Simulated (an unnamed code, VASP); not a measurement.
# Cross-check of MgAl2S4 between VASP and the unnamed code

One calculation is typed for both programs; each brings its own data sets and cutoff. How far apart do they land? The structure shown is the end of the VASP relaxation below.

Main program and level: unnamed code; plane waves, with VASP 6.6.1 beside it; single point at PBEsol and band structure at PBEsol.

## Step 1: The starting structure

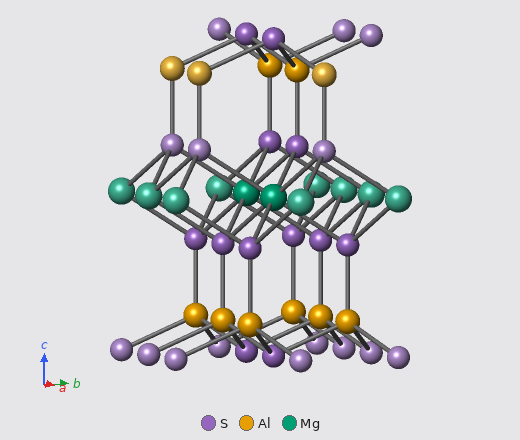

The cell as given, from the side, with the c axis up (sulfur purple, aluminium orange, magnesium teal). 2×1×1 cells are drawn. Some periodic images of atoms are drawn too.

The cell holds 7 atoms: 4 S, 2 Al and 1 Mg. Cell: a = 3.715 Å, b = 3.715 Å, c = 24.038 Å, α = 90.0°, β = 90.0°, γ = 120.0°. It derives from MgAl2S4. As first built, before any earlier steps moved the atoms: kind sheets cut from a layered crystal; sheets 1. Vacuum lies along c.

## Step 2: VASP: relaxation, PBEsol

This run makes the geometry at which the two programs are then compared.

Lines of VASP's logs that name or quote its potential files are left out.

INCAR reads:

```
SYSTEM = MgAl2S4
PREC = Normal
ENCUT = 300
EDIFF = 1E-05
NELM = 120
ISMEAR = 0
SIGMA = 0.05
LREAL = .FALSE.
ALGO = Fast
GGA = PS
NBANDS = 23
LORBIT = 11
LWAVE = .FALSE.
LCHARG = .FALSE.
KPAR = 4
IBRION = 2
NSW = 40
ISIF = 2
EDIFFG = -0.03
POTIM = 0.4
MAXMIX = 40
IDIPOL = 3
LDIPOL = .TRUE.
DIPOL = 0.5 0.5 0.5
```

POSCAR reads:

```
MgAl2S4
1.0
    3.7152318600      0.0000000000      0.0000000000
   -1.8576159300      3.2174851720      0.0000000000
    0.0000000000      0.0000000000     24.0383722454
S Al Mg
4 2 1
Direct
    0.6666666670      0.3333333330      0.6879988410
    0.3333333330      0.6666666670      0.5574561320
    0.0000000000      0.0000000000      0.4425438680
    0.6666666670      0.3333333330      0.3120011590
    0.3333333330      0.6666666670      0.6477432610
    0.0000000000      0.0000000000      0.3522567390
    0.6666666670      0.3333333330      0.5000000000
```

KPOINTS reads:

```
Automatic mesh
0
Gamma
9 9 1
0 0 0
```

The projector-augmented-wave data sets are S, Al and Mg (PBE family, release 64).

Launch:

```console
$ mpirun -np 4 vasp_std
```

Numbers of over 12 decimals in the logs are rounded to 6 here.

The program printed:

```text
[banner, memory and clock lines left out]
running    4 mpi-ranks, on    1 nodes
 distrk:  each k-point on    1 cores,    4 groups
 distr:  one band on    1 cores,    1 groups

 POSCAR found type information on POSCAR S AlMg
 POSCAR found :  3 types and       7 ions
|                                                                             |
|               ----> ADVICE to this user running VASP <----                  |
|                                                                             |
|     You enforced a specific xc type in the INCAR file but a different       |
|     [... a line on the potential file left out ...]
|     I HOPE YOU KNOW WHAT YOU ARE DOING!                                     |
|                                                                             |

 LDA part: xc-table for (Slater+PW92), standard interpolation
 POSCAR, INCAR and KPOINTS ok, starting setup
 FFT: planning ... GRIDC
 FFT: planning ... GRID_SOFT
 FFT: planning ... GRID
 WAVECAR not read
 entering main loop
       N       E                     dE             d eps       ncg     rms          rms(c)
DAV:   1     0.158148048914E+03    0.15815E+03   -0.85364E+03   552   0.689E+02
DAV:   2    -0.157710734188E+02   -0.17392E+03   -0.16731E+03   844   0.171E+02
DAV:   3    -0.363561939828E+02   -0.20585E+02   -0.20445E+02   685   0.638E+01
DAV:   4    -0.370097783298E+02   -0.65358E+00   -0.65243E+00   706   0.140E+01
DAV:   5    -0.370344538525E+02   -0.24676E-01   -0.24672E-01   750   0.265E+00    0.105E+01
RMM:   6    -0.357646748938E+02    0.12698E+01   -0.20385E+00   552   0.532E+00    0.693E+00
RMM:   7    -0.356357365723E+02    0.12894E+00   -0.23825E+00   552   0.562E+00    0.251E+00
RMM:   8    -0.355789917858E+02    0.56745E-01   -0.53967E-01   552   0.307E+00    0.690E-01
RMM:   9    -0.355725746602E+02    0.64171E-02   -0.32556E-02   558   0.100E+00    0.195E-01
RMM:  10    -0.355737245026E+02   -0.11498E-02   -0.11826E-02   586   0.440E-01    0.132E-01
RMM:  11    -0.355736740492E+02    0.50453E-04   -0.20438E-03   554   0.238E-01    0.265E-02
RMM:  12    -0.355737490946E+02   -0.75045E-04   -0.52503E-04   668   0.118E-01    0.409E-02
RMM:  13    -0.355738037345E+02   -0.54640E-04   -0.59834E-05   475   0.370E-02    0.131E-02
RMM:  14    -0.355738703694E+02   -0.66635E-04   -0.50320E-05   459   0.262E-02    0.153E-02
RMM:  15    -0.355739261069E+02   -0.55737E-04   -0.17091E-05   375   0.183E-02    0.127E-02
RMM:  16    -0.355739659397E+02   -0.39833E-04   -0.73237E-06   363   0.122E-02    0.488E-03
RMM:  17    -0.355739783276E+02   -0.12388E-04   -0.21012E-06   315   0.631E-03    0.163E-03
RMM:  18    -0.355739838010E+02   -0.54735E-05   -0.18902E-06   315   0.550E-03
   1 F= -.35573984E+02 E0= -.35573984E+02  d E =-.355740E+02
[...]
2 F= -.35574806E+02 E0= -.35574806E+02  d E =-.822410E-03
[...]
3 F= -.35576135E+02 E0= -.35576135E+02  d E =-.215141E-02
[...]
4 F= -.35576596E+02 E0= -.35576596E+02  d E =-.461243E-03
[...]
5 F= -.35577806E+02 E0= -.35577806E+02  d E =-.167095E-02
 curvature:  -1.61 expect dE=-0.153E-02 dE for cont linesearch -0.747E-03
 ZBRENT: increasing intervall
 opt :   1.7536  next Energy=   -35.579312 (dE=-0.318E-02)
 bond charge predicted
       N       E                     dE             d eps       ncg     rms          rms(c)
DAV:   1    -0.355783101257E+02   -0.50902E-03   -0.19839E-01   580   0.207E+00    0.249E-01
RMM:   2    -0.355792147984E+02   -0.90467E-03   -0.79656E-03   552   0.521E-01    0.167E-01
RMM:   3    -0.355794481772E+02   -0.23338E-03   -0.12160E-03   574   0.220E-01    0.150E-01
RMM:   4    -0.355794114127E+02    0.36765E-04   -0.45267E-04   599   0.114E-01    0.131E-01
RMM:   5    -0.355793759335E+02    0.35479E-04   -0.19212E-04   585   0.639E-02    0.109E-01
RMM:   6    -0.355793745689E+02    0.13647E-05   -0.68190E-05   506   0.376E-02
   6 F= -.35579375E+02 E0= -.35579375E+02  d E =-.323936E-02
 curvature:  -3.24 expect dE=-0.264E-03 dE for cont linesearch -0.225E-03
 trial: gam=-0.02131 g(F)=  0.816E-04 g(S)=  0.000E+00 ort = 0.762E-03 (trialstep = 0.491E+00)
 search vector abs. value=  0.529E-04
 reached required accuracy - stopping structural energy minimisation
```

OUTCAR, selected parts (step 2):

```text
ion  position               nearest neighbor table
   1  0.667  0.333  0.688-   5 2.35   5 2.35   5 2.35
   2  0.333  0.667  0.557-   5 2.17   7 2.55   7 2.55   7 2.55
   3  0.000  0.000  0.443-   6 2.17   7 2.55   7 2.55   7 2.55
   4  0.667  0.333  0.312-   6 2.35   6 2.35   6 2.35
   5  0.333  0.667  0.648-   2 2.17   1 2.35   1 2.35   1 2.35
   6  0.000  0.000  0.352-   3 2.17   4 2.35   4 2.35   4 2.35
   7  0.667  0.333  0.500-   2 2.55   3 2.55   2 2.55   3 2.55   3 2.55   2 2.55

  LATTYP: Found a hexagonal cell.
 ALAT       =     3.7152318600
 C/A-ratio  =     6.4702212813

 Subroutine GETGRP returns: Found 12 space group operations
 (whereof  6 operations were pure point group operations)

The static configuration has the point symmetry C_3v.
 The point group associated with its full space group is D_3d.

 Found     12 irreducible k-points:

   k-points           NKPTS =     12   k-points in BZ     NKDIM =     12   number of bands    NBANDS=     23

   dimension x,y,z NGX =    16 NGY =   16 NGZ =  108
   dimension x,y,z NGXF=    32 NGYF=   32 NGZF=  216

   ENCUT  =  300.0 eV  22.05 Ry    4.70 a.u.   5.25  5.25 33.95*2*pi/ulx,y,z

   NELECT =      32.0000    total number of electrons

 k-points in reciprocal lattice and weights: Automatic mesh
   0.00000000  0.00000000  0.00000000       0.012
   0.11111111  0.00000000  0.00000000       0.074
   0.22222222 -0.00000000  0.00000000       0.074
   0.33333333 -0.00000000  0.00000000       0.074
   0.44444444 -0.00000000  0.00000000       0.074
   0.11111111  0.11111111  0.00000000       0.074
   0.22222222  0.11111111  0.00000000       0.148
   0.33333333  0.11111111  0.00000000       0.148
   0.44444444  0.11111111  0.00000000       0.074
   0.22222222  0.22222222  0.00000000       0.074
   0.33333333  0.22222222  0.00000000       0.148
   0.33333333  0.33333333  0.00000000       0.025

 dipolmoment           0.000000      0.000000     -0.000002 electrons x Angstroem

 average (electrostatic) potential at core
       1 -92.2581       2 -90.7410       3 -90.7410       4 -92.2581       5 -81.1105
       6 -81.1105       7 -40.6070

 E-fermi :  -0.5239

 k-point     1 :       0.0000    0.0000    0.0000
  band No.  band energies     occupation
    ...
     12      -2.3045      2.00000
     13      -1.2031      2.00000
     14      -1.2031      2.00000
     15      -0.7724      2.00000
     16      -0.7723      2.00000
     17       1.2682      0.00000
     18       1.5032      0.00000
     19       3.6889      0.00000
     20       4.0101      0.00000
     21       4.0846      0.00000
    ...

 k-point     2 :       0.1111    0.0000    0.0000
  band No.  band energies     occupation
    ...
     12      -2.2975      2.00000
     13      -1.6829      2.00000
     14      -1.3366      2.00000
     15      -1.1880      2.00000
     16      -0.8109      2.00000
     17       1.8690      0.00000
     18       2.0675      0.00000
     19       3.6294      0.00000
     20       3.7237      0.00000
     21       4.1406      0.00000
    ...

 k-point     3 :       0.2222   -0.0000    0.0000
  band No.  band energies     occupation
    ...
     12      -2.6450      2.00000
     13      -2.3358      2.00000
     14      -1.8985      2.00000
     15      -1.6218      2.00000
     16      -0.9443      2.00000
     17       2.1627      0.00000
     18       2.2600      0.00000
     19       3.4839      0.00000
     20       3.8690      0.00000
     21       4.5609      0.00000
    ...

  Total       -1.6884702     -1.6884702     -0.6773899      0.0000000      0.0000000      0.0000000
  in kB       -9.4144826     -9.4144826     -3.7769548      0.0000000      0.0000000      0.0000000
  external PRESSURE =      -7.5353067 kB  Pullay stress =       0.0000000 kB

  energy-cutoff  :      300.00
  volume of cell :      287.35
      direct lattice vectors                 reciprocal lattice vectors
     3.715231860  0.000000000  0.000000000     0.269162205  0.155400872  0.000000000
    -1.857615930  3.217485172  0.000000000     0.000000000  0.310801743  0.000000000
     0.000000000  0.000000000 24.038372245     0.000000000  0.000000000  0.041600155

 POSITION                                       TOTAL-FORCE (eV/Angst)
 -----------------------------------------------------------------------------------
      1.85762      1.07250     16.51116         0.000000      0.000000     -0.018226
     -0.00000      2.14499     13.38383        -0.000000     -0.000000     -0.020336
      3.71523      0.00000     10.65455         0.000000     -0.000000      0.020336
      1.85762      1.07250      7.52722        -0.000000     -0.000000      0.018226
     -0.00000      2.14499     15.55061         0.000000     -0.000000     -0.017638
     -1.85762      3.21749      8.48777        -0.000000      0.000000      0.017638
      1.85762      1.07250     12.01919         0.000000     -0.000000     -0.000000
 -----------------------------------------------------------------------------------
    total drift:                                0.000029     -0.000015      0.000028

  FREE ENERGIE OF THE ION-ELECTRON SYSTEM (eV)
  ---------------------------------------------------
  free  energy   TOTEN  =       -35.5793745689 eV

  energy  without entropy=      -35.5793745689  energy(sigma->0) =      -35.57937457

 reached required accuracy - stopping structural energy minimisation

 vacuum level on the upper side and lower side of the slab         4.276         4.278

 total charge
# of ion       s       p       d       tot
------------------------------------------
    1        1.320   2.427   0.000   3.747
    2        1.312   2.496   0.000   3.807
    3        1.312   2.496   0.000   3.807
    4        1.320   2.427   0.000   3.747
    5        0.375   0.359   0.000   0.734
    6        0.375   0.359   0.000   0.734
    7        0.145   0.144   0.045   0.334
--------------------------------------------------
tot          6.160  10.708   0.045  16.912

[... 3 further parts left out ...]
```

CONTCAR:

```
MgAl2S4
   1.00000000000000
     3.7152318599999998    0.0000000000000000    0.0000000000000000
    -1.8576159299999999    3.2174851719999999    0.0000000000000000
     0.0000000000000000    0.0000000000000000   24.0383722454000015
  S               Al              Mg
     4     2     1
Direct
     0.6666666670000012    0.3333333329999988    0.6868666733613412
     0.3333333329999988    0.6666666670000012    0.5567691907491783
     1.0000000000000000    0.0000000000000000    0.4432308092508217
     0.6666666670000012    0.3333333329999988    0.3131333266386588
     0.3333333329999988    0.6666666670000012    0.6469076187338961
     0.0000000000000000    1.0000000000000000    0.3530923812661039
     0.6666666670000012    0.3333333329999988    0.5000000000000000
```

## Step 3: unnamed code: single point, PBEsol

The unnamed code runs on its default PAW (the set named soft_2) files.

The same cell, functional, mesh and smearing now go to the unnamed code, which takes its cutoff from its data sets.

input.yaml reads:

```yaml
crystal:
  lattice:
    - [3.71523186, 0.0, 0.0]
    - [-1.85761593, 3.21748517, 0.0]
    - [0.0, 0.0, 24.03837225]
  atoms:
    - { symbol: S, position: [0.66666667, 0.33333333, 0.68686667] }
    - { symbol: S, position: [0.33333333, 0.66666667, 0.55676919] }
    - { symbol: S, position: [0.0, 0.0, 0.44323081] }
    - { symbol: S, position: [0.66666667, 0.33333333, 0.31313333] }
    - { symbol: Al, position: [0.33333333, 0.66666667, 0.64690762] }
    - { symbol: Al, position: [0.0, 0.0, 0.35309238] }
    - { symbol: Mg, position: [0.66666667, 0.33333333, 0.5] }
hamiltonian:
  xc: pbesol
  pseudopotentials: { kind: paw }
kpoints:
  mp_grid: { grid: [9, 9, 1] }
scf:
  occupations: { method: gaussian, width: 0.05 }
  n_extra_bands: 5
efield:
  axis: 3
  dipole_correction: true
  ramp_width: 0.04
output:
  forces: true
  eigenvalues: true
```

Launch:

```console
$ dft run input.yaml --threads 4 --pin off --max-ram 9216MiB --backend cpu --events-out ev --progress --plain --runs-dir out
```

The program printed:

```text
scf.n_extra_bands = 5 over 20 filled bands (N_el = 40.0): the run solves 25 bands
Engine: dft, x86_64-unknown-linux-gnu
Pseudopotentials: kind: paw
Pseudopotential: S, paw, valence charge 6, recommended cutoff 420 eV (normal), S.paw
Pseudopotential: Al, paw, valence charge 3, recommended cutoff 420 eV (normal), Al.paw
Pseudopotential: Mg, paw, valence charge 10, recommended cutoff 420 eV (normal), Mg.paw
Functional definition: PBEsol
  exchange = pbesol_x
  correlation = pbesol_c
Crystal: 7 atoms, lattice volume = 287.348 Å³
Basis set: ecut = 420 eV, 5649 PW (Γ), exchange–correlation on 50×50×324 points (8 copies of the dense FFT grid, shifted against one another)
Bands: 25, of which v1, the nominal top of the filled ones, is band 20 counted from 1 (19 counted from 0)
Symmetry: 6 space group operations
k-points: 12 of 81 (time reversal used)
Non-local potential: S, projectors of the file, l = 0: 2, l = 1: 2, l = 2: 2
Non-local potential: Al, projectors of the file, l = 0: 2, l = 1: 2, l = 2: 1
Non-local potential: Mg, projectors of the file, l = 0: 3, l = 1: 2, l = 2: 1
PAW form: soft (Blöchl's): semilocal exchange-correlation on the pseudo side does not see the compensation charge
PAW frozen core: S, regenerated for the run's functional, and the local potential with it (the file was generated under x = pbe(κ = 0.804, μ = 0.219515), c = pbe(β = 0.066725))
PAW frozen core: Al, regenerated for the run's functional, and the local potential with it (the file was generated under x = pbe(κ = 0.804, μ = 0.219515), c = pbe(β = 0.066725))
PAW frozen core: Mg, regenerated for the run's functional, and the local potential with it (the file was generated under x = pbe(κ = 0.804, μ = 0.219515), c = pbe(β = 0.066725))
PAW one-centre angular grid: S, 110 points (default); XC on 64 Gauss nodes
PAW one-centre angular grid: Al, 110 points (default); XC on 64 Gauss nodes
PAW one-centre angular grid: Mg, 110 points (default); XC on 64 Gauss nodes
Initial density: superposition of atomic densities (neutral atoms: chi_scale 0, normalization atom), corrected by the library's trained network
Initial wavefunctions: pseudopotential atomic-orbital guess
Functional: x = pbesol(κ = 0.804, μ = 0.123457), c = pbesol(β = 0.046)
SCF iter   1: F=—  HF=-6508.906463 eV  |F-HF|=—  |Δ(HF+E_count)|=         —  Δρ=2.71e-3  dr2=3.48e-2  ethr=1.77e-3  p=0.000 e·Å  D=1.75e-13 V/Å  ΔV_dip=-0.00 eV  dr2_dipole=3.33e-7  V_vac-E_F(+/−)=4.19/4.20 eV  ⟨swp⟩=9.3  Hψ=1883  notcnv=0
efield: sawtooth ramp at fractional position 0.9800 (placed from the atoms, in the widest stretch of the axis that holds none; the zero of the levels goes with the place), width 0.0400; the density the first Hamiltonian is built on has a dipole p = 0.000 e·Å; the dipole correction subtracts the counter field D = 1.75e-13 V/Å, which shifts the + side's vacuum level by -0.00 eV against the − side's; the planar-averaged density in the ramp window peaks in size at 2.2e-5 e/Å³
preconditioner: auto → Resta (q_TF=auto, 1.964 Å⁻¹)  ε∞=2.8  [insulator: Δε(μ)=1.952 eV  Ē_g=9.209 eV  σ=0.050 eV  W_gap=1.00  n_scr=20 (ndim 8)  ℏωp=12.4 eV  f_vac=0.482  D(μ)=0.00/eV (n_scr^D=0)  ε∞_Penn≈2.8  vacuum switching on, ρ_ref=6.2e-3 e/Å³]
SCF iter   2: F=—  HF=-6508.897498 eV  |F-HF|=—  |Δ(HF+E_count)|=   8.97e-3  Δρ=1.04e-3  dr2=4.23e-3  ethr=8.71e-5  p=0.000 e·Å  D=1.18e-4 V/Å  ΔV_dip=-0.00 eV  dr2_dipole=4.79e-7  V_vac-E_F(+/−)=4.30/4.30 eV  ⟨swp⟩=2.2  Hψ=542  notcnv=0  defer=9
SCF iter   3: F=—  HF=-6508.897606 eV  |F-HF|=—  |Δ(HF+E_count)|=   1.08e-4  Δρ=2.87e-4  dr2=2.65e-4  ethr=1.06e-5  p=-0.000 e·Å  D=-1.45e-4 V/Å  ΔV_dip=0.00 eV  dr2_dipole=8.86e-7  V_vac-E_F(+/−)=4.38/4.38 eV  ⟨swp⟩=2.2  Hψ=469  notcnv=0  defer=10
SCF iter   4: F=—  HF=-6508.897837 eV  |F-HF|=—  |Δ(HF+E_count)|=   2.31e-4  Δρ=8.63e-5  dr2=8.95e-5  ethr=6.62e-7  p=0.000 e·Å  D=2.46e-4 V/Å  ΔV_dip=-0.01 eV  dr2_dipole=2.57e-6  V_vac-E_F(+/−)=4.39/4.40 eV  ⟨swp⟩=2.1  Hψ=466  notcnv=0  defer=10
SCF iter   5: F=—  HF=-6508.897802 eV  |F-HF|=—  |Δ(HF+E_count)|=   3.47e-5  Δρ=2.71e-5  dr2=2.92e-6  ethr=2.24e-7  p=-0.000 e·Å  D=-5.33e-5 V/Å  ΔV_dip=0.00 eV  dr2_dipole=1.21e-7  V_vac-E_F(+/−)=4.41/4.40 eV  ⟨swp⟩=2.0  Hψ=380  notcnv=0  defer=9
SCF iter   6: F=—  HF=-6508.897805 eV  |F-HF|=—  |Δ(HF+E_count)|=   2.43e-6  Δρ=1.07e-5  dr2=7.18e-7  ethr=7.29e-9  p=0.000 e·Å  D=4.78e-5 V/Å  ΔV_dip=-0.00 eV  dr2_dipole=9.79e-8  V_vac-E_F(+/−)=4.41/4.41 eV  ⟨swp⟩=2.0  Hψ=452  notcnv=0  defer=9
SCF iter   7: F=-6508.897805 eV  HF=-6508.897805 eV  |F-HF|=5.25e-9  |Δ(HF+E_count)|=   1.76e-7  Δρ=2.90e-6  dr2=5.75e-8  ethr=2.50e-10  p=-0.000 e·Å  D=-1.92e-5 V/Å  ΔV_dip=0.00 eV  dr2_dipole=1.63e-8  V_vac-E_F(+/−)=4.41/4.41 eV  ⟨swp⟩=12.2  Hψ=1643  notcnv=0
SCF 1 converged in 7 iterations: F = -6508.897805 eV  dr2 = 5.75e-8
  greatest PAW one-centre occupation: 1.000 electrons in one spin orbital (limit 2), on the Mg atom at site 6 (counted from 0), in its partial waves of l = 0
SCF converged after 7 iterations
Free energy (F): -6508.897805 eV
Harris-Foulkes:  -6508.897805 eV  (|F-HF|=5.25e-9)
Internal energy: -6508.897805 eV  (E = F + TS)
E sigma→0 (E₀):  -6508.897805 eV
Fermi energy:    0.804705 eV
Dipole field:    D = 0.000124 V/Å  (p = 0.000197 e·Å, saw-weighted, corrected)
Work function:   Φ+ = 4.4056 eV   Φ− = 4.4086 eV
Levels:          The Fermi level and band energies are counted from a zero that moves with the ramp; work functions are not
--- Per-component energies (eV) ---
  E_band       = -572.913631
  E_kinetic    = 552.038629
  E_local      = -18488.519545  (includes V_loc(G=0)·N_el)
  E_nonlocal   = 229.807159
  E_hartree    = 8817.183158
  E_xc         = -493.235847
  E_vxc        = -446.676562  (∫ρ·V_xc dr)
  E_paw        = -3527.466689  (= ΣΔE_a)
  E_vpaw       = -53.941506  (= ΣTr[D̂ρ^β])
  E_aug_tail   = 0.000002  (compensation charges beyond the density's cutoff)
  E_efield     = 0.000000  (sawtooth field / dipole correction)
  E_vefield    = 0.000000  (∫n·V_field dr)
  E_ewald      = 6400.950391
  E_core_change = 0.344938  (= ΣΔE_core)
  E_smearing   = -0.000000  (= −TS)
  E_closure    = -0.000000  (closes the sum)
  Σ components = -6508.897805   (vs F -6508.897805, Δ=0.00e0)
--- Forces (eV/Å), atoms counted from 1 ---
  atom   1  S      0.00000000     0.00000000    -0.03439952
  atom   2  S      0.00000000     0.00000000    -0.00681105
  atom   3  S      0.00000000     0.00000000     0.00636259
  atom   4  S      0.00000000    -0.00000000     0.03430585
  atom   5  Al     0.00000000    -0.00000000    -0.01963457
  atom   6  Al    -0.00000000     0.00000000     0.01991555
  atom   7  Mg     0.00000000     0.00000000     0.00014098
  max |Σ_I F_I| component: 1.20e-4 eV/Å
--- Band table (eV; the first three rows and the last of 12) ---
  k-point 0: bands = [... 16 lower, -0.6383, -0.6383, -0.2092, -0.2092, 1.8177, 2.0545, 4.2494, 4.5689, ... 1 higher]
  k-point 1: bands = [... 16 lower, -1.1174, -0.7713, -0.6238, -0.2475, 2.4184, 2.6181, 4.1685, 4.2647, ... 1 higher]
  k-point 2: bands = [... 16 lower, -1.7749, -1.3322, -1.0555, -0.3804, 2.7088, 2.8065, 4.0298, 4.4153, ... 1 higher]
  k-point 11: bands = [... 16 lower, -2.4048, -2.0179, -2.0179, -1.6864, 3.3791, 3.3793, 4.4381, 4.4384, ... 1 higher]
```

The job ended after 1.9 s (4 threads of Intel Xeon Platinum 8488C (Sapphire Rapids), shared host; peak memory 0.59 GiB; 6.7 s of CPU time).

[end of part 1 of 2]

[Lines on the potential files, build, host, timing and source positions are cut from VASP's logs without a mark.]

[Logs are printed without paths, hosts, clocks, repeated set-up lines and the standing remarks that a program may print on its own settings, such as how far it seeks lower states.]

[Hosts, paths, dates, database ids (printed as entryN), source tags and the programs' standing remarks are cut or masked in the printed files.]
